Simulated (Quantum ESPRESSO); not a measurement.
# BeS (F-43m): phonons against volume, part 5 of 8

Wanted: mode Grüneisen parameters of BeS and a free-energy fit over volumes.

Measurements to reproduce:
- heat capacity C_P per formula unit 34.2 J/mol/K and bulk modulus 105 GPa near room temperature (given in “High-Throughput Prediction of Finite-Temperature Properties using the Quasi-Harmonic Approximation”, 2016, arXiv:1603.06924)

Quantum ESPRESSO 7.5; DFT PBE, scalar-relativistic, plane waves, GBRV ultrasoft pseudopotentials.

So far. Step 4 (Self-consistent run): On a basis chosen for the relaxed cell the pressure is 0.0060 GPa, small enough for phonons. Step 5 (Born charges and dielectric tensor): The Born charges sum to zero within 0.0025 e; the rest is removed before use. Acoustic frequencies in this log differ from zero by the error of the sum rule, which ph.x does not impose.

The database entry behind the starting cell differs from later determinations by our own check (0.1 to 0.3 % short, probably kX units), so it need not match the best structure at ambient conditions.

### Step 6. A displaced supercell

System of this step: BeS. The structure is monoclinic, space group Cm (No. 8). The conventional cell has a = 11.946 Å, b = 6.897 Å, c = 6.897 Å, α = 90.00°, β = 125.26°, γ = 90.00°. Nearest to Be lie 4 S at 2.11 to 2.13 Å. Nearest to Be lie 4 S at 2.10 to 2.11 Å. Be has 4 S at 2.11 Å nearest. Nearest to Be lie 4 S at 2.11 Å. Be has 4 S at 2.11 Å nearest. Farther neighbours and most contacts between anions are not listed.

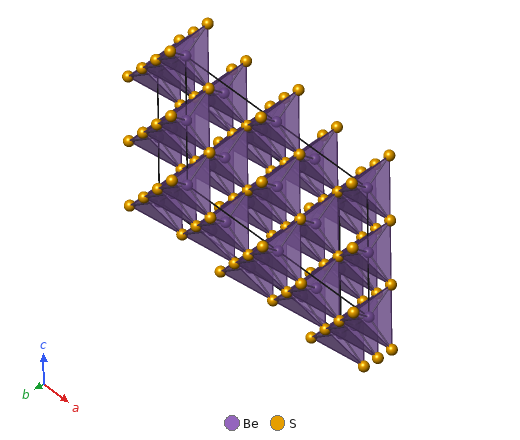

The cell of this step (beryllium purple, sulfur orange). Some periodic images of atoms are drawn too.

Contents of disp-00002.in:

```
 &control
    calculation='scf',
    prefix='x',
    outdir='./tmp',
    pseudo_dir='./pseudo',
    tprnfor=.true.,
    disk_io='none',
 /
 &system
    ibrav=0,
    nat=16,
    ntyp=2,
    ecutwfc=45.0,
    ecutrho=270.0,
    occupations='fixed',
    nbnd=42,
 /
 &electrons
    conv_thr=1.0d-11,
    mixing_beta=0.7,
    electron_maxstep=100,
 /
ATOMIC_SPECIES
 Be      9.0122  Be.upf
 S      32.0600  S.upf
CELL_PARAMETERS angstrom
     0.000000000    4.877093784    4.877093784
     4.877093784    0.000000000    4.877093784
     4.877093784    4.877093784    0.000000000
ATOMIC_POSITIONS crystal
 Be     0.000000000   0.000000000   0.000000000
 Be     0.500000000   0.000000000   0.000000000
 Be     0.000000000   0.500000000   0.000000000
 Be     0.500000000   0.500000000   0.000000000
 Be     0.000000000   0.000000000   0.500000000
 Be     0.500000000   0.000000000   0.500000000
 Be     0.000000000   0.500000000   0.500000000
 Be     0.500000000   0.500000000   0.500000000
 S      0.127899705   0.125000000   0.125000000
 S      0.625000000   0.125000000   0.125000000
 S      0.125000000   0.625000000   0.125000000
 S      0.625000000   0.625000000   0.125000000
 S      0.125000000   0.125000000   0.625000000
 S      0.625000000   0.125000000   0.625000000
 S      0.125000000   0.625000000   0.625000000
 S      0.625000000   0.625000000   0.625000000
K_POINTS automatic
 3 3 3 0 0 0
```

Launch:

```
OMP_NUM_THREADS=1 mpirun -n 2 pw.x -nk 2 -in disp-00002.in > disp-00002.out
```

The program printed:

```text
[banner, memory and clock lines left out]
Program PWSCF v.7.5

     Message from routine setup:
     using ibrav=0 with symmetry is DISCOURAGED, use correct ibrav instead

     G-vector sticks info

     bravais-lattice index     =            0
     lattice parameter (alat)  =      13.0339  a.u.
     unit-cell volume          =    1565.7049 (a.u.)^3
     number of atoms/cell      =           16
     number of atomic types    =            2
     number of electrons       =        80.00
     number of Kohn-Sham states=           42
     kinetic-energy cutoff     =      45.0000  Ry
     charge density cutoff     =     270.0000  Ry
     scf convergence threshold =      1.0E-11
     mixing beta               =       0.7000
     number of iterations used =            8  plain     mixing
     Exchange-correlation=  SLA  PW   PBX  PBC
                           (   1   4   3   4   0   0   0)

     celldm(1)=  13.033918  celldm(2)=   0.000000  celldm(3)=   0.000000
     celldm(4)=   0.000000  celldm(5)=   0.000000  celldm(6)=   0.000000

     crystal axes: (cart. coord. in units of alat)
               a(1) = (   0.000000   0.707107   0.707107 )
               a(2) = (   0.707107   0.000000   0.707107 )
               a(3) = (   0.707107   0.707107   0.000000 )

     reciprocal axes: (cart. coord. in units 2 pi/alat)
               b(1) = ( -0.707107  0.707107  0.707107 )
               b(2) = (  0.707107 -0.707107  0.707107 )
               b(3) = (  0.707107  0.707107 -0.707107 )

     PseudoPot. # 1 for Be read from file:
     ./pseudo/Be.upf
     Pseudo is Ultrasoft, Zval =  4.0
     Using radial grid of  769 points,  6 beta functions with:
                l(1) =   0
                l(2) =   0
                l(3) =   0
                l(4) =   1
                l(5) =   1
                l(6) =   2
     Q(r) pseudized with 10 coefficients,  rinner =    1.000   1.000   1.000
                                                       1.000   1.000

     PseudoPot. # 2 for S  read from file:
     ./pseudo/S.upf
     Pseudo is Ultrasoft + core correction, Zval =  6.0
     Using radial grid of  907 points,  6 beta functions with:
                l(1) =   0
                l(2) =   0
                l(3) =   1
                l(4) =   1
                l(5) =   2
                l(6) =   2
     Q(r) pseudized with  8 coefficients,  rinner =    1.300   1.300   1.300
                                                       1.300   1.300

     atomic species   valence    mass     pseudopotential
     Be                4.00     9.01220     Be( 1.00)
     S                 6.00    32.06000     S ( 1.00)

      2 Sym. Ops. (no inversion) found

   Cartesian axes

     site n.     atom                  positions (alat units)
         1        Be     tau(   1) = (   0.0000000   0.0000000   0.0000000  )
         2        Be     tau(   2) = (   0.0000000   0.3535534   0.3535534  )
         3        Be     tau(   3) = (   0.3535534   0.0000000   0.3535534  )
         4        Be     tau(   4) = (   0.3535534   0.3535534   0.7071068  )
         5        Be     tau(   5) = (   0.3535534   0.3535534   0.0000000  )
         6        Be     tau(   6) = (   0.3535534   0.7071068   0.3535534  )
         7        Be     tau(   7) = (   0.7071068   0.3535534   0.3535534  )
         8        Be     tau(   8) = (   0.7071068   0.7071068   0.7071068  )
         9        S      tau(   9) = (   0.1767767   0.1788271   0.1788271  )
        10        S      tau(  10) = (   0.1767767   0.5303301   0.5303301  )
        11        S      tau(  11) = (   0.5303301   0.1767767   0.5303301  )
        12        S      tau(  12) = (   0.5303301   0.5303301   0.8838835  )
        13        S      tau(  13) = (   0.5303301   0.5303301   0.1767767  )
        14        S      tau(  14) = (   0.5303301   0.8838835   0.5303301  )
        15        S      tau(  15) = (   0.8838835   0.5303301   0.5303301  )
        16        S      tau(  16) = (   0.8838835   0.8838835   0.8838835  )

     number of k points=    10
                       cart. coord. in units 2pi/alat
        k(    1) = (   0.0000000   0.0000000   0.0000000), wk =   0.0740741
        k(    2) = (   0.2357023   0.2357023  -0.2357023), wk =   0.2962963
        k(    3) = (   0.4714045   0.0000000  -0.0000000), wk =   0.1481481
        k(    4) = (  -0.0000000  -0.4714045   0.4714045), wk =   0.1481481
        k(    5) = (  -0.2357023   0.2357023   0.2357023), wk =   0.1481481
        k(    6) = (   0.2357023   0.2357023   0.2357023), wk =   0.1481481
        k(    7) = (  -0.0000000   0.4714045   0.0000000), wk =   0.2962963
        k(    8) = (  -0.0000000  -0.4714045  -0.4714045), wk =   0.1481481
        k(    9) = (  -0.4714045  -0.0000000  -0.4714045), wk =   0.2962963
        k(   10) = (   0.4714045   0.0000000  -0.4714045), wk =   0.2962963

     Dense  grid:   117037 G-vectors     FFT dimensions: (  72,  72,  72)

     Smooth grid:    64023 G-vectors     FFT dimensions: (  60,  60,  60)

     Initial potential from superposition of free atoms

     starting charge      79.9985, renormalised to      80.0000
     Starting wfcs are   72 randomized atomic wfcs

     per-process dynamical memory:   125.0 Mb

     Self-consistent Calculation

     iteration #  1     ecut=    45.00 Ry     beta= 0.70
     Davidson diagonalization with overlap
     ethr =  1.00E-02,  avg # of iterations =  3.0

     Threshold (ethr) on eigenvalues was too large:
     Diagonalizing with lowered threshold

     Davidson diagonalization with overlap
     ethr =  4.23E-04,  avg # of iterations =  2.0

     total energy              =    -419.97279150 Ry
     estimated scf accuracy    <       0.34639794 Ry

     iteration #  2     ecut=    45.00 Ry     beta= 0.70
     Davidson diagonalization with overlap
     ethr =  4.33E-04,  avg # of iterations =  2.0

     total energy              =    -420.01157296 Ry
     estimated scf accuracy    <       0.02432015 Ry

     iteration #  3     ecut=    45.00 Ry     beta= 0.70
     Davidson diagonalization with overlap
     ethr =  3.04E-05,  avg # of iterations =  4.9

     total energy              =    -420.01440743 Ry
     estimated scf accuracy    <       0.00113724 Ry

     iteration #  4     ecut=    45.00 Ry     beta= 0.70
     Davidson diagonalization with overlap
     ethr =  1.42E-06,  avg # of iterations =  3.4

     total energy              =    -420.01472614 Ry
     estimated scf accuracy    <       0.00031062 Ry

     iteration #  5     ecut=    45.00 Ry     beta= 0.70
     Davidson diagonalization with overlap
     ethr =  3.88E-07,  avg # of iterations =  3.8

     total energy              =    -420.01480923 Ry
     estimated scf accuracy    <       0.00001335 Ry

     iteration #  6     ecut=    45.00 Ry     beta= 0.70
     Davidson diagonalization with overlap
     ethr =  1.67E-08,  avg # of iterations =  6.8

     total energy              =    -420.01479769 Ry
     estimated scf accuracy    <       0.00010234 Ry

     iteration #  7     ecut=    45.00 Ry     beta= 0.70
     Davidson diagonalization with overlap
     ethr =  1.67E-08,  avg # of iterations =  3.0

     total energy              =    -420.01480748 Ry
     estimated scf accuracy    <       0.00000359 Ry

     iteration #  8     ecut=    45.00 Ry     beta= 0.70
     Davidson diagonalization with overlap
     ethr =  4.49E-09,  avg # of iterations =  4.0

     total energy              =    -420.01480916 Ry
     estimated scf accuracy    <       0.00000367 Ry

     iteration #  9     ecut=    45.00 Ry     beta= 0.70
     Davidson diagonalization with overlap
     ethr =  4.49E-09,  avg # of iterations =  2.0

     total energy              =    -420.01480958 Ry
     estimated scf accuracy    <       0.00000016 Ry

     iteration # 10     ecut=    45.00 Ry     beta= 0.70
     Davidson diagonalization with overlap
     ethr =  2.03E-10,  avg # of iterations =  4.8

     total energy              =    -420.01480963 Ry
     estimated scf accuracy    <       0.00000003 Ry

     iteration # 11     ecut=    45.00 Ry     beta= 0.70
     Davidson diagonalization with overlap
     ethr =  3.53E-11,  avg # of iterations =  4.4

     total energy              =    -420.01480964 Ry
     estimated scf accuracy    <          7.4E-09 Ry

     iteration # 12     ecut=    45.00 Ry     beta= 0.70
     Davidson diagonalization with overlap
     ethr =  9.26E-12,  avg # of iterations =  2.7

     total energy              =    -420.01480965 Ry
     estimated scf accuracy    <          1.5E-11 Ry

     iteration # 13     ecut=    45.00 Ry     beta= 0.70
     Davidson diagonalization with overlap
     ethr =  1.00E-13,  avg # of iterations =  7.0

     total energy              =    -420.01480965 Ry
     estimated scf accuracy    <          4.2E-11 Ry

     iteration # 14     ecut=    45.00 Ry     beta= 0.70
     Davidson diagonalization with overlap
     ethr =  1.00E-13,  avg # of iterations =  1.7

     End of self-consistent calculation

          k = 0.0000 0.0000 0.0000 (  7943 PWs)   bands (ev):

   -93.5560 -93.5360 -93.5358 -93.5358 -93.5356 -93.5355 -93.5351 -93.5149
    -8.2604  -6.6980  -6.6977  -6.6976  -6.6974  -6.1720  -6.1719  -6.1718
    -0.3625  -0.3591  -0.3590  -0.3555   0.3845   0.3885   0.3922   2.7268
     2.7340   2.7348   2.7348   2.7355   2.7427   4.2879   4.3018   4.3062
     4.3063   4.3065   4.3066   4.3112   4.3249   5.3084   5.3166   5.3252
     8.4649   8.4651

          k = 0.2357 0.2357-0.2357 (  7997 PWs)   bands (ev):

   -93.5560 -93.5360 -93.5358 -93.5358 -93.5356 -93.5355 -93.5351 -93.5149
    -7.9573  -7.2038  -6.5929  -6.5895  -6.5862  -6.3338  -6.3301  -6.3263
     0.0752   0.0805   0.0857   0.7091   0.7153   0.7214   0.8398   2.1774
     2.1862   2.1949   3.0420   3.0472   3.0521   3.2136   3.2220   3.2305
     3.4602   3.8048   3.8102   3.8159   4.5003   4.5146   4.9927   5.0066
     9.4086   9.4116

          k = 0.4714 0.0000-0.0000 (  7996 PWs)   bands (ev):

   -93.5560 -93.5360 -93.5359 -93.5358 -93.5356 -93.5355 -93.5351 -93.5149
    -7.8564  -6.8521  -6.7710  -6.7636  -6.7636  -6.7561  -6.1333  -6.1332
     0.4503   0.4594   0.4594   0.4683   0.8010   0.8010   1.5218   1.9731
     1.9734   2.2024   2.2025   2.9420   2.9559   2.9560   2.9694   3.2007
     3.2012   3.7975   4.2391   4.2472   4.2479   4.2554   4.4120   4.4121
     9.1819  10.3077

          k =-0.0000-0.4714 0.4714 (  7974 PWs)   bands (ev):

   -93.5560 -93.5360 -93.5358 -93.5358 -93.5356 -93.5355 -93.5351 -93.5149
[...]
10.4685  10.4694

          k =-0.2357 0.2357 0.2357 (  7997 PWs)   bands (ev):

[...]
9.4116   9.4130

          k = 0.2357 0.2357 0.2357 (  7997 PWs)   bands (ev):

[...]
9.4083   9.4097

          k =-0.0000 0.4714 0.0000 (  7996 PWs)   bands (ev):

[...]
9.1820  10.3077

          k =-0.0000-0.4714-0.4714 (  7974 PWs)   bands (ev):

[...]
10.4688  10.4695

          k =-0.4714-0.0000-0.4714 (  7974 PWs)   bands (ev):

[...]
0.5438   0.5488   0.8279   1.0025   1.0105   1.3029   1.6913   1.6999
     1.9447   1.9502   2.2486   2.3862   2.3957   2.9843   2.9893   3.4515
     3.4614   3.4849   3.5538   3.8596   3.8737   3.8971   3.9043   4.8717
    10.4644  10.4705

          k = 0.4714 0.0000-0.4714 (  7974 PWs)   bands (ev):

   -93.5560 -93.5360 -93.5358 -93.5358 -93.5356 -93.5355 -93.5351 -93.5149
    -7.4966  -7.2492  -7.2404  -6.6521  -6.6468  -6.2842  -6.2822  -6.2803
     0.5475   0.5523   0.8233   1.0076   1.0157   1.3012   1.6889   1.6978
     1.9377   1.9432   2.2424   2.3876   2.3972   2.9876   2.9928   3.4433
     3.4532   3.4928   3.5518   3.8683   3.8806   3.8915   3.8993   4.8831
    10.4668  10.4735

     highest occupied, lowest unoccupied level (ev):     5.3252    8.4649

!    total energy              =    -420.01480965 Ry
     estimated scf accuracy    <          3.5E-12 Ry

     The total energy is the sum of the following terms:
     one-electron contribution =    -135.40592843 Ry
     hartree contribution      =      64.27996105 Ry
     xc contribution           =    -108.53065049 Ry
     ewald contribution        =    -240.35819177 Ry

     convergence has been achieved in  14 iterations

     Forces acting on atoms (cartesian axes, Ry/au):

     atom    1 type  1   force =     0.00123716    0.00171297    0.00171297
     atom    2 type  1   force =    -0.00141593    0.00186073    0.00186073
     atom    3 type  1   force =    -0.00001359    0.00046669    0.00045647
     atom    4 type  1   force =    -0.00000073   -0.00001953   -0.00001987
     atom    5 type  1   force =    -0.00001359    0.00045647    0.00046669
     atom    6 type  1   force =    -0.00000073   -0.00001987   -0.00001953
     atom    7 type  1   force =    -0.00001361   -0.00000586   -0.00000586
     atom    8 type  1   force =     0.00001443   -0.00000549   -0.00000549
     atom    9 type  2   force =     0.00019729   -0.00633032   -0.00633032
     atom   10 type  2   force =    -0.00000381    0.00115537    0.00115537
     atom   11 type  2   force =     0.00061643   -0.00014400    0.00054314
     atom   12 type  2   force =    -0.00060998    0.00054050   -0.00014287
     atom   13 type  2   force =     0.00061643    0.00054314   -0.00014400
     atom   14 type  2   force =    -0.00060998   -0.00014287    0.00054050
     atom   15 type  2   force =     0.00000029   -0.00007140   -0.00007140
     atom   16 type  2   force =    -0.00000009    0.00000346    0.00000346

     Total force =     0.010139     Total SCF correction =     0.000000
     Message from routine punch:
     Nothing written, as per user request (disk_io='none')
```

It took 95 s on 2 MPI ranks of Arm Neoverse V1, shared host.

This step gave:

```yaml
gap_on_the_k_mesh: 3.140 eV
```

Force by atom:

```csv
atom,x (eV/Å),y (eV/Å),z (eV/Å),size
Be1,0.032,0.044,0.044,0.070
Be2,-0.036,0.048,0.048,0.077
Be3,0.000,0.012,0.012,0.017
Be4,0.000,-0.001,-0.001,0.001
Be5,0.000,0.012,0.012,0.017
Be6,0.000,-0.001,-0.001,0.001
Be7,0.000,0.000,0.000,0.000
Be8,0.000,0.000,0.000,0.000
S9,0.005,-0.163,-0.163,0.230
S10,0.000,0.030,0.030,0.042
S11,0.016,-0.004,0.014,0.021
S12,-0.016,0.014,-0.004,0.021
S13,0.016,0.014,-0.004,0.021
S14,-0.016,-0.004,0.014,0.021
S15,0.000,-0.002,-0.002,0.003
S16,0.000,0.000,0.000,0.000
```

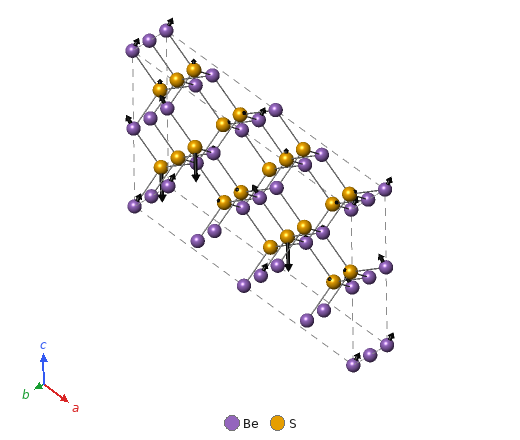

Force as arrows, the longest 0.230 eV/Å. Bonds to atoms that aren't drawn are left out. Some periodic images of atoms are drawn too.

### Step 7. Forces on a displaced cell

One atom (for the harmonic constants) or a pair of atoms (for the cubic ones) is moved by a few hundredths of an ångström; the forces on all atoms give a column of force constants. The threshold is tight because the forces are small.

disp-00001.in, as its differences from disp-00002.in of step 6:

```diff
@@ -30,3 +30,3 @@
 ATOMIC_POSITIONS crystal
- Be     0.000000000   0.000000000   0.000000000
+ Be     0.002899705   0.000000000   0.000000000
  Be     0.500000000   0.000000000   0.000000000
@@ -38,3 +38,3 @@
  Be     0.500000000   0.500000000   0.500000000
- S      0.127899705   0.125000000   0.125000000
+ S      0.125000000   0.125000000   0.125000000
  S      0.625000000   0.125000000   0.125000000
```

Launch:

```
OMP_NUM_THREADS=1 mpirun -n 2 pw.x -nk 2 -in disp-00001.in > disp-00001.out
```

The program printed:

```text
[banner, memory and clock lines left out]
Program PWSCF v.7.5

     Message from routine setup:
     using ibrav=0 with symmetry is DISCOURAGED, use correct ibrav instead

     G-vector sticks info

     bravais-lattice index     =            0
     lattice parameter (alat)  =      13.0339  a.u.
     unit-cell volume          =    1565.7049 (a.u.)^3
     number of atoms/cell      =           16
     number of atomic types    =            2
     number of electrons       =        80.00
[...]
atom    1 type  1   force =    -0.00021724   -0.00502696   -0.00502696
     atom    2 type  1   force =     0.00000407    0.00079377    0.00079377
     atom    3 type  1   force =     0.00038519   -0.00055382    0.00041119
[...]
atom   15 type  2   force =    -0.00001378   -0.00000694   -0.00000694
     atom   16 type  2   force =     0.00001431   -0.00000682   -0.00000682

     Total force =     0.008457     Total SCF correction =     0.000001
     Message from routine punch:
     Nothing written, as per user request (disk_io='none')
[key lines of the parts left out:]
!    total energy              =    -420.01484460 Ry
convergence has been achieved in  14 iterations
```

Wall time 98 s (2 MPI ranks).

At this level the gap is 3.13 eV on the k-mesh of the self-consistent run, which can miss the band edges.

[end of part 5 of 8]

[Logs are printed without paths, hosts, clocks, repeated set-up lines and the standing remarks that a program may print on its own settings, such as how far it seeks lower states.]

[Hosts, paths, dates, database ids (printed as entryN), source tags and the programs' standing remarks are cut or masked in the printed files.]

[A step with changed settings may run another functional than the one named; its input shows which.]

[Of the runs on displaced cells, only some may be shown.]
